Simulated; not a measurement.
# The substitutional impurity Pb_Mg in MgO (Fm-3m) at charge +1, part 2 of 2

Wanted: the geometry of Pb_Mg at charge +1 in MgO (Fm-3m), and the states that it brings. We take a cell of 54 host atoms with 1 Mg taken out and 1 Pb put in.

Plane-wave PAW DFT, r2SCAN; relaxation and single points of a defect supercell at fixed charge in a uniform background.

So far: Set-up; Relaxing the atoms, r2SCAN.

### Step 2. Relaxing the atoms, r2SCAN (continued)

Level of this step: plane-wave PAW DFT, r2SCAN; relaxation of all atoms of a defect supercell at fixed charge in a uniform background; PAW set soft_1.

Relaxation path:

| step | energy less that of the first step (eV) | largest force component (eV/Å) |
| --- | --- | --- |
| 1 | 0.0000 | 3.3912 |
| 2 | -1.9341 | 0.6773 |
| 3 | -2.3501 | 0.0455 |
| 4 | -2.3485 | 0.0701 |
| 5 | -2.3509 | 0.0100 |

Relaxation step 4 was tried and not accepted.

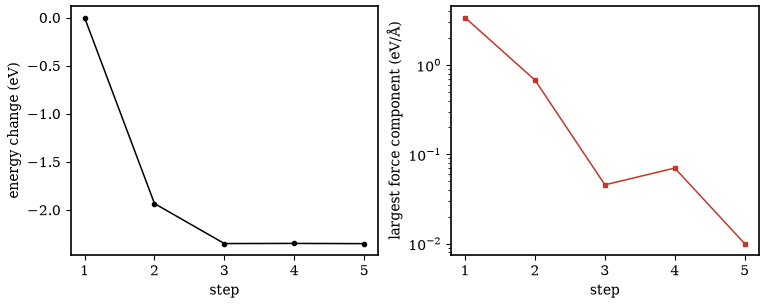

Energy and largest force along the relaxation.

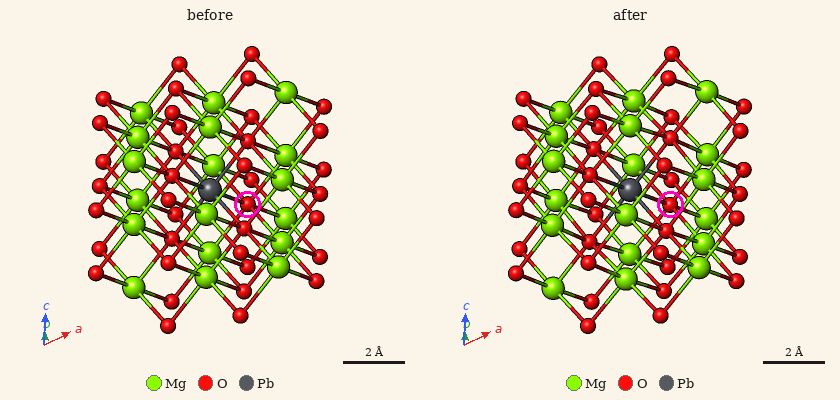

Before and after: the atoms that start within 5 Å of the centre. O50, which moves most, is ringed if it is among them.

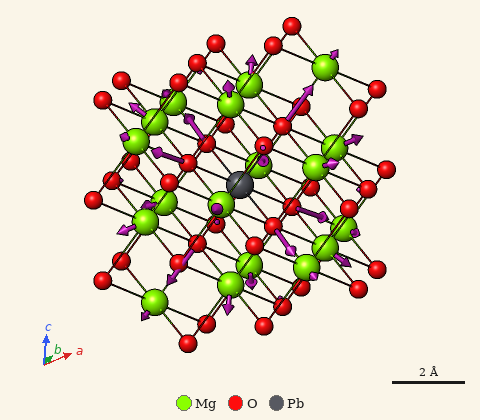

Displacements in the relaxation from the typed sites near the centre, exaggerated, the mean shift taken out; the longest in the cell stands for 0.13 Å.

The atoms that moved most (Å, from the sites as typed, ahead of the random displacement, the mean shift of all atoms taken out):

| atom | dx | dy | dz | length |
| --- | --- | --- | --- | --- |
| O50 | 0.005 | 0.004 | 0.132 | 0.132 |
| O28 | -0.005 | -0.004 | -0.132 | 0.132 |
| O34 | 0.132 | 0.004 | 0.004 | 0.132 |
| O46 | 0.004 | 0.132 | 0.005 | 0.132 |
| O32 | -0.004 | -0.132 | -0.004 | 0.132 |
| O44 | -0.131 | -0.004 | -0.004 | 0.131 |
| Mg45 | -0.044 | -0.001 | -0.045 | 0.063 |
| Mg39 | 0.044 | 0.002 | 0.045 | 0.063 |

The largest force component ends at 0.0100 eV/Å, within the tolerance of 0.02 eV/Å. The energy fell by 2.35 eV, counted from the randomly displaced start.

Neighbours of Pb51 at the end:

| atom | distance (Å) |
| --- | --- |
| O46 | 2.235 |
| O34 | 2.235 |
| O44 | 2.235 |
| O32 | 2.235 |
| O28 | 2.236 |
| O50 | 2.236 |
| Mg13 | 3.037 |
| Mg35 | 3.037 |
| Mg37 | 3.037 |
| Mg47 | 3.037 |
| Mg21 | 3.037 |
| Mg53 | 3.038 |
| Mg9 | 3.038 |
| Mg39 | 3.038 |
| Mg15 | 3.038 |
| Mg33 | 3.038 |

### Step 3. Single point on the relaxed structure

The relaxed structure is kept and the sampling changed to a 2×2×2 shifted mesh. This run also reports how far each state near the gap is spread, and the spin density at the nuclei.

The sampling is now a 2×2×2 shifted mesh.

Contents of qp1_M1.point/input.yaml:

```yaml
crystal:
  checkpoint: "../qp1_M1.relax.run"
  host: checkpoint
total_charge: 1
basis:
  ecutwfc: 500
  xc_grid: 2
hamiltonian:
  xc: r2scan
  pseudopotentials: { kind: paw, paw: { folder: soft_1 } }
kpoints:
  mp_grid: { grid: [2, 2, 2], shift: [0.5, 0.5, 0.5] }
magnetization:
  spin_polarized: true
  initial_magnetization: 1
  spin_locking: { lock_magnetization: hard }
scf:
  occupations: { method: fermi_dirac, width: 0.01 }
  max_iter: 60
output:
  forces: true
  eigenvalues: true
  charged_corrections:
    epsilon: 3.24
    static_epsilon: 10.37
    defect_position: [0.666667, 0.666667, 0.333333]
  eigenstates: { localisation: true }
  populations: true
  efg: {}
  band_densities: [{ bands: [v1, v1] }, { bands: [c1, c1] }]
  write_density: true
  write_potential: true
  volumetric_format: npy
  elf: true
checkpoint:
  read: "../qp1_M1.relax.run"
  write: "../qp1_M1.point.run"
  compress: false
  write_wavefunctions: false
  write_every: 100000
```

Launch:

```
$ dft run input.yaml --threads 4 --pin off --max-ram 7536MiB --backend cpu --events-out ev --progress --plain --runs-dir out
```

Numbers of over 12 decimals in the logs are rounded to 6 here.

The program printed:

```text
[...]
crystal.checkpoint: the structure is that of <dir>, a `relax` run, at its step 5: its result, under r2scan at a charge of 1 e; 54 atoms read, 0 with a starting moment; crystal.structure_sha256 for this input is
Pb: output.efg is read without spin–orbit coupling, which moves field gradients at and beside such atoms by some per cent and up to a factor of two; PAW files take it under magnetization.noncollinear and magnetization.spin_orbit
[...]
Crystal: 54 atoms, lattice volume = 502.776 Å³
Basis set: ecut = 500 eV, 12675 PW (Γ), exchange–correlation on 144×144×144 points (8 copies of the dense FFT grid, shifted against one another)
Bands: 272, of which v1, the nominal top of the filled ones, is band 218 counted from 1 (217 counted from 0)
Symmetry: 1 space group operations
[...]
k-points: 4 of 8 (time reversal used)
[...]
Stability of the state it starts from, as read at its close in the collinear treatment: not read, because the mixer in use, unlike msr1, does not test its closes by its own steps (another_mixer); its run was given moments
Starting moments: Σ|m| = 1 μB on 54 of 54 sites; this step starts from the density that it was given
[...]
SCF iter   8: F=-77454.357580 eV  HF=-77454.357580 eV  |F-HF|=1.59e-8  |Δ(HF+E_count)|=   2.07e-7  Δρ=2.08e-6 (↑1.96e-6 ↓2.08e-6)  dr2=5.96e-8  dr2_τ=7.86e-10  dr2_m=3.10e-10  M=1.000 μB ∫|m|=1.262 μB  ethr=2.30e-11  ⟨swp⟩=13.5  Hψ=14864  notcnv=0
SCF 1 converged in 8 iterations: F = -77454.357580 eV  dr2 = 5.96e-8
[...]
this state was not tested for a lower state beside it, because the mixer in use, unlike msr1, does not test its closes by its own steps (another_mixer; see scf.mixing.algorithm and scf.lower_state_search)
SCF converged after 8 iterations
Magnetization: 1.0000 μB (218.0000 up, 217.0000 down)
Absolute magnetization: 1.1657 μB (∫|ρ↑−ρ↓|, with the PAW one-centre terms)
[...]
Per-site moments (μB) at R_I (Å): [(0.00247102, 0.828362), (0.00299956, 0.850955), (-3.776552026060591e-5, 0.866410), [... 51 left out ...]
Free energy (F): -77454.357580 eV
[...]
Internal energy: -77454.357580 eV  (E = F + TS)
E sigma→0 (E₀):  -77454.357580 eV
Fermi energy:    10.931561 (↑ 12.657982, ↓ 9.644618) eV
[...]
--- Forces (eV/Å), atoms counted from 1 ---
  atom   1  Mg     0.00816399     0.00723022     0.00033706
  atom   2  O     -0.00871761    -0.00345852     0.00717239
  [... 18 atoms left out ...]
  atom  21  Mg    -0.02167437     0.01971353    -0.00170365
  [... 6 atoms left out ...]
  atom  28  O      0.03804653     0.03562139    -0.06242009
  [... 3 atoms left out ...]
  atom  32  O      0.03310208    -0.06367100     0.03439829
  [... 1 atom left out ...]
  atom  34  O      0.06378443    -0.03587700    -0.03143437
  [... 2 atoms left out ...]
  atom  37  Mg    -0.00505069     0.01595762    -0.02214924
  [... 1 atom left out ...]
  atom  39  Mg    -0.00965907     0.00006852    -0.01201660
  [... 4 atoms left out ...]
  atom  44  O     -0.06533670     0.03516297     0.03065029
  [... 1 atom left out ...]
  atom  46  O     -0.03500778     0.06206332    -0.03898060
  [... 3 atoms left out ...]
  atom  50  O     -0.03993984    -0.03459626     0.06194873
  atom  51  Pb    -0.00228353    -0.00196686    -0.00212183
  [... 3 atoms left out ...]
  max |Σ_I F_I| component: 2.02e-2 eV/Å
--- PAW observables at the nuclei: V_zz in 10²¹ V/m², potentials from the cell's mean, atoms counted from 1 ---
  [... 40 lines on atoms farther from the defect left out ...]
  atom  21  Mg V_zz =    +0.497736   η = 0.1621   by run symmetry: allowed
            electrostatic potential = -1106.312540 V   contact ρ = 7811.532969 e/Å³   contact ρ_s (e/Å³): all electrons -0.015122, valence -0.014873
  [... 12 lines on atoms farther from the defect left out ...]
  atom  28  O  V_zz =    +2.384021   η = 0.0051   by run symmetry: allowed
[...]
atom  32  O  V_zz =    +2.383444   η = 0.0071   by run symmetry: allowed
[...]
atom  34  O  V_zz =    +2.380290   η = 0.0093   by run symmetry: allowed
[...]
atom  37  Mg V_zz =    +0.500884   η = 0.1751   by run symmetry: allowed
[...]
atom  39  Mg V_zz =    +0.464907   η = 0.0708   by run symmetry: allowed
[...]
atom  44  O  V_zz =    +2.381599   η = 0.0061   by run symmetry: allowed
[...]
atom  46  O  V_zz =    +2.379952   η = 0.0083   by run symmetry: allowed
[...]
atom  50  O  V_zz =    +2.380343   η = 0.0064   by run symmetry: allowed
[...]
atom  51  Pb V_zz =    -0.249584   η = 0.2428   by run symmetry: allowed
[...]
--- Charged-cell corrections in eV (Makov–Payne, q = +1.000 e, ε = 3.240 of the electrons, 10.370 with the ions) ---
[...]
E_corr1          = +0.807157  (monopole, q²α_M/2εL)
  F Makov-Payne    = n/a  (the rows are of the electrons' constant alone; dft place-levels tells what screens the charge)
[...]
--- Band table (eV; the first three rows and the last of 8) ---
[...]
[... further k-points left out ...]
--- Löwdin populations: 54 sites ---
  site symbol       q [e]    m [muB]
     0     Mg      8.4279     0.0016
     1      O      7.4220     0.0031
  [... 18 atoms left out ...]
    20     Mg      8.4217    -0.0000
  [... 6 atoms left out ...]
    27      O      7.2447     0.1046
  [... 3 atoms left out ...]
    31      O      7.2447     0.1047
  [... 1 atom left out ...]
    33      O      7.2448     0.1047
  [... 2 atoms left out ...]
    36     Mg      8.4217    -0.0000
  [... 1 atom left out ...]
    38     Mg      8.4215    -0.0000
  [... 4 atoms left out ...]
    43      O      7.2447     0.1046
  [... 1 atom left out ...]
    45      O      7.2447     0.1047
  [... 3 atoms left out ...]
    49      O      7.2449     0.1045
    50     Pb     13.0227     0.3357
  [... 3 atoms left out ...]
  spilling = 0.008243 (of n_electrons = 435.000000)
--- Band densities, each state counted as filled ---
  window                                       electrons  max residual (eV)  cut levels
  bands: [v1, v1]                    1.000000 + 1.000000             4.7e-4           0
  bands: [c1, c1]                    1.000000 + 1.000000             2.3e-4           0
```

Run time: 2 min. Hardware: 4 threads of Arm Neoverse V2, shared host; peak memory 3.9 GiB.

In the SCF lines HF is the Harris–Foulkes energy and dr2 the Hartree energy of the density residual, in eV; the loop may stop once dr2 is under the threshold and the program's other checks hold. Hψ counts applications of the Hamiltonian.

Under r2SCAN at a 2×2×2 shifted mesh the largest force component on this structure is 0.07 eV/Å.

From eigenstates.tsv, first k-point; energies on the run's zero. The participation number counts the atoms that a state is spread over, of 54; bands count from 0.

| spin | band | energy (eV) | occupation | participation | largest share on | share |
| --- | --- | --- | --- | --- | --- | --- |
| down | 211 | 7.712 | 1.00 | 23.7 | O32 | 0.08 |
| down | 212 | 7.712 | 1.00 | 23.6 | O28 | 0.08 |
| down | 213 | 7.851 | 1.00 | 25.7 | O2 | 0.06 |
| down | 214 | 7.851 | 1.00 | 25.6 | O12 | 0.06 |
| down | 215 | 8.111 | 1.00 | 28.5 | O48 | 0.05 |
| down | 216 | 8.111 | 1.00 | 28.5 | O52 | 0.05 |
| down | 217 | 11.171 | 0.00 | 7.3 | Pb51 | 0.28 |
| down | 218 | 14.681 | 0.00 | 52.1 | Pb51 | 0.04 |
| down | 219 | 15.651 | 0.00 | 19.7 | Pb51 | 0.16 |
| down | 220 | 15.724 | 0.00 | 13.0 | Pb51 | 0.21 |
| down | 221 | 15.726 | 0.00 | 13.0 | Pb51 | 0.21 |
| up | 212 | 7.680 | 1.00 | 27.6 | O18 | 0.05 |
| up | 213 | 7.811 | 1.00 | 25.0 | O2 | 0.07 |
| up | 214 | 7.812 | 1.00 | 25.0 | O12 | 0.06 |
| up | 215 | 8.084 | 1.00 | 27.2 | O26 | 0.05 |
| up | 216 | 8.084 | 1.00 | 27.2 | O52 | 0.05 |
| up | 217 | 10.529 | 1.00 | 7.2 | Pb51 | 0.28 |
| up | 218 | 14.624 | 0.00 | 51.0 | Pb51 | 0.05 |
| up | 219 | 15.440 | 0.00 | 17.6 | Pb51 | 0.18 |
| up | 220 | 15.451 | 0.00 | 11.3 | Pb51 | 0.23 |
| up | 221 | 15.453 | 0.00 | 11.3 | Pb51 | 0.23 |
| up | 222 | 16.578 | 0.00 | 49.4 | O26 | 0.03 |

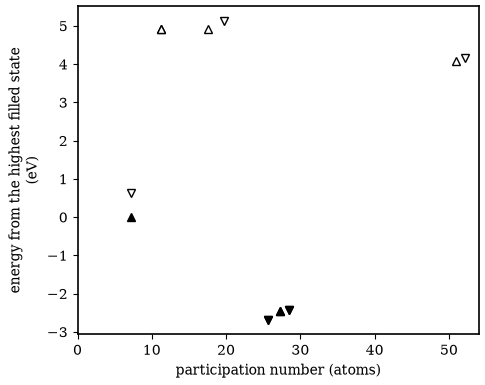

States next to the filling edge at the first k-point: energy against spread. Filled marks are occupied, open marks empty; triangles up and down are the spins.

Under r2SCAN at the first k-point of a 2×2×2 shifted mesh, the highest filled state is spin up, spread over 7 of 54 atoms, and the lowest empty one, 0.64 eV above it, is spin down, spread over 7 of 54 atoms.

Löwdin populations of the atoms near the centre, and their excess over far atoms of the same element, which can also hold differences between inequivalent host sites (the log counts sites from 0):

| atom | distance from the centre (Å) | electrons | excess |
| --- | --- | --- | --- |
| Pb51 | 0.01 | 13.023 | - |
| O50 | 2.23 | 7.245 | -0.177 |
| O32 | 2.23 | 7.245 | -0.178 |
| O34 | 2.23 | 7.245 | -0.178 |
| O44 | 2.24 | 7.245 | -0.178 |
| O46 | 2.24 | 7.245 | -0.178 |
| O28 | 2.24 | 7.245 | -0.178 |
| Mg37 | 3.03 | 8.422 | -0.010 |

The largest moments in the atoms' spheres: Pb51 0.16, O32 0.11, O46 0.11, O34 0.11, O44 0.11, O28 0.11 μB.

Contact couplings A = (2/3) μ0 ge μB gN μN ρs / (2S h), for each element's most abundant magnetic isotope:

| atom | isotope | distance from the centre (Å) | contact spin density (e/Å³) | A (MHz) |
| --- | --- | --- | --- | --- |
| Pb51 | 207Pb | 0.01 | 307 | 43206.0 |
| O34 | 17O | 2.23 | 0.844 | -75.8 |
| O46 | 17O | 2.24 | 0.844 | -75.8 |
| O32 | 17O | 2.23 | 0.844 | -75.8 |
| O44 | 17O | 2.24 | 0.844 | -75.8 |
| O50 | 17O | 2.23 | 0.843 | -75.7 |
| O28 | 17O | 2.24 | 0.842 | -75.7 |
| Mg11 | 25Mg | 4.25 | 0.0932 | -3.8 |
| Mg1 | 25Mg | 4.24 | 0.0931 | -3.8 |
| Mg19 | 25Mg | 4.24 | 0.0930 | -3.8 |

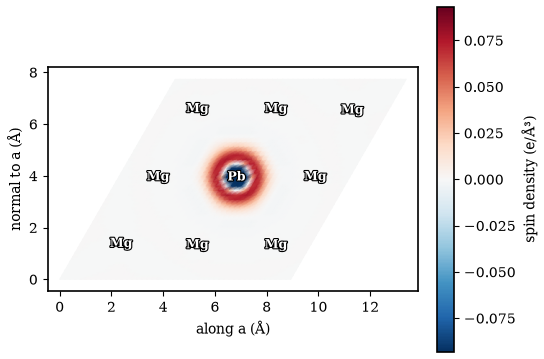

Spin density in the ac plane at fractional y = 0.667, through the centre, with atoms of Mg and Pb within 0.45 Å of it.

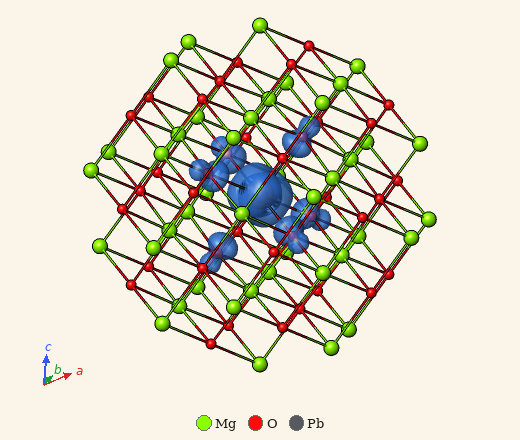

Surfaces of spin density = ±0.06 e/Å³, which hold about 50 % of the integral of its size. The two colours are the two signs. Atoms within 5.5 Å of the centre are drawn.

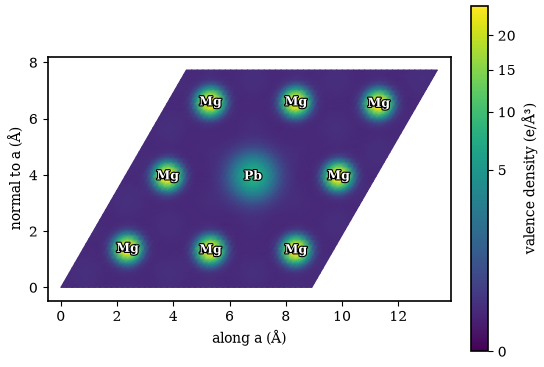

Valence density in the ac plane at fractional y = 0.667, through the centre, with atoms of Mg and Pb within 0.45 Å of it. It is the smooth field of the valence electrons, not physical close to the nuclei. The colour scale is stretched toward low values.

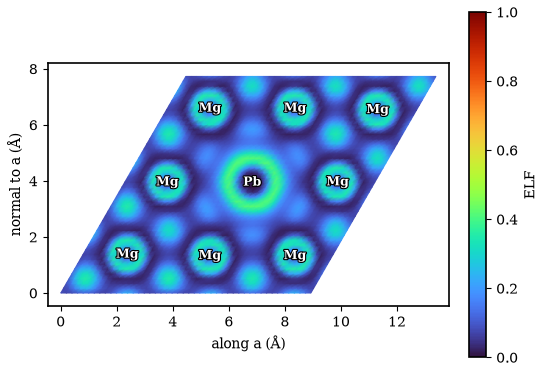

ELF in the ac plane at fractional y = 0.667, through the centre, with atoms of Mg and Pb within 0.45 Å of it. It is the smooth field of the valence electrons, not physical close to the nuclei.

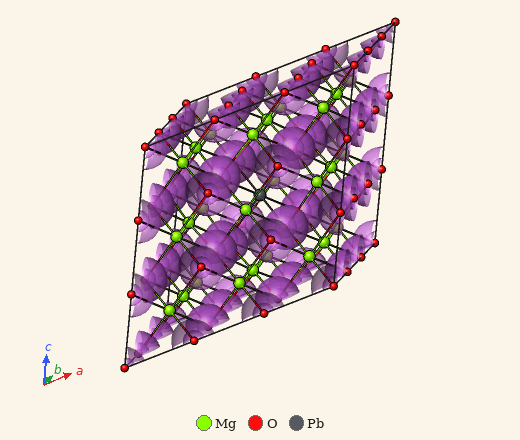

Surface of ELF = 0.75. Bonds to atoms that aren't drawn are left out.

From the caveats of place-levels on the r2SCAN run of this state at a 2×2×2 shifted mesh, each cut to its opening words:

- charge +1 (1 μB): its alignment with the host at atomic sites is doubtful: the cell is too small to show whether the defect's potential has decayed: take a larger one
- charge +1 (1 μB): flagged: stability check not made

### Step 4. Outcome

```yaml
charge: +1
total_moment: 1.00 μB, locked in the input
energy_gained_in_the_first_finished_relaxation_of_this_state_as_set_up: 2.35 eV, from the randomly displaced start
largest_displacement_from_the_ideal_sites: 0.13 Å
neighbours_of_pb51: O 2.24, O 2.24, O 2.24, O 2.24, O 2.24, O 2.24 Å
correction_by_place_levels_image_charge_and_alignment_r2scan: 0.75 eV
move_of_pb51_off_its_site: 0.00 Å
highest_filled_state_at_the_first_k_point: spin up, spread over 7 of 54 atoms
lowest_empty_state_at_the_first_k_point: 0.64 eV above it, spin down, spread over 7 of 54 atoms
largest_moment_in_an_atom_s_sphere: 0.16 μB on Pb51
largest_contact_hyperfine_coupling: 43206 MHz (207Pb, Pb51)
```

**Reading.** At charge +1 the cell relaxes by 2.35 eV from its start (a figure that depends in part on that start) in its first finished relaxation; after the last one (r2SCAN) atoms stand up to 0.13 Å from the ideal sites; at the first k-point the highest filled state is spread over 7 of 54 atoms and the lowest empty one lies 0.64 eV above it. place-levels (r2SCAN) holds charge +1 at 1 μB, and puts (+1/0) at 2.49 eV above the valence top, with a gap of 5.68 eV. The energy fell by 2.351 eV from the randomly displaced start; against the sites as typed, O50 ends farthest off, by 0.13 Å, once the mean shift is taken out. Against a neutral run at the same places, place-levels reads the difference in charge as narrow (1.20 Å where it is widest against the cell, wide from 1.26 Å); the carrier so read can be that of either run. Limits: the images are only 8.9 Å apart; r2SCAN makes the gap too small and tends to spread out bound carriers; spin–orbit coupling, which can matter with heavy atoms, is left out.

[Logs are printed without paths, hosts, clocks, repeated set-up lines and the standing remarks that a program may print on its own settings, such as how far it seeks lower states.]

[Hosts, paths, dates, database ids (printed as entryN), source tags and the programs' standing remarks are cut or masked in the printed files.]

[A defect's name tells the site on which it was built; relaxed atoms can leave that site.]

[For some hosts the program warned that the k-mesh of the response run may be too coarse for force constants and the static dielectric constant; such warnings are not shown here.]
